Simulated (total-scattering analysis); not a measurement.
# ZnSe at different temperatures

Shown are two simulated samples of ZnSe that differ in temperature. The method: classical molecular dynamics, Stillinger-Weber II-VI potential (Zhou et al., Phys. Rev. B 88, 085309 (2013)). Each curve is an average over some 8 ps. The melt was made from a random start and cooled at 50 K/ps.

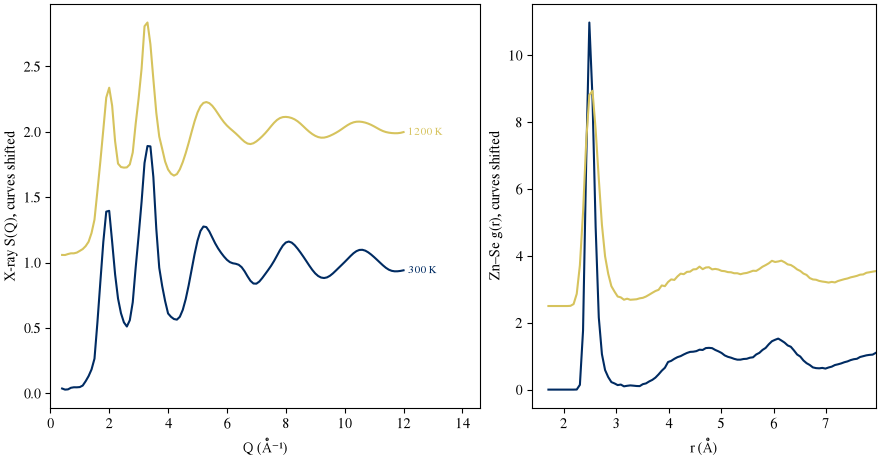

```
temperature (K)  density (g/cm³)  highest peak of S(Q) (Å⁻¹)  S there  Zn–Se distance (Å)  Se around Zn up to 3.3 Å
            300             4.91                        3.35     1.91                2.50                       3.9
           1200             4.82                        3.26     1.84                2.52                       3.9
```

The highest peak of S(Q) hardly changes in height between 1200 and 300 K (1.84 and 1.91). The hottest sample is 1.8 % less dense than the coldest. In this model the atoms hardly diffuse even at 1200 K: the sample is stiff or solid at all of these temperatures.

Cost of the run (LAMMPS, dynamics of 91773 steps in all, ZnSe, 800 atoms): 1.7 min of wall time on 1 thread of Intel Xeon 6975P-C (Granite Rapids), shared host.
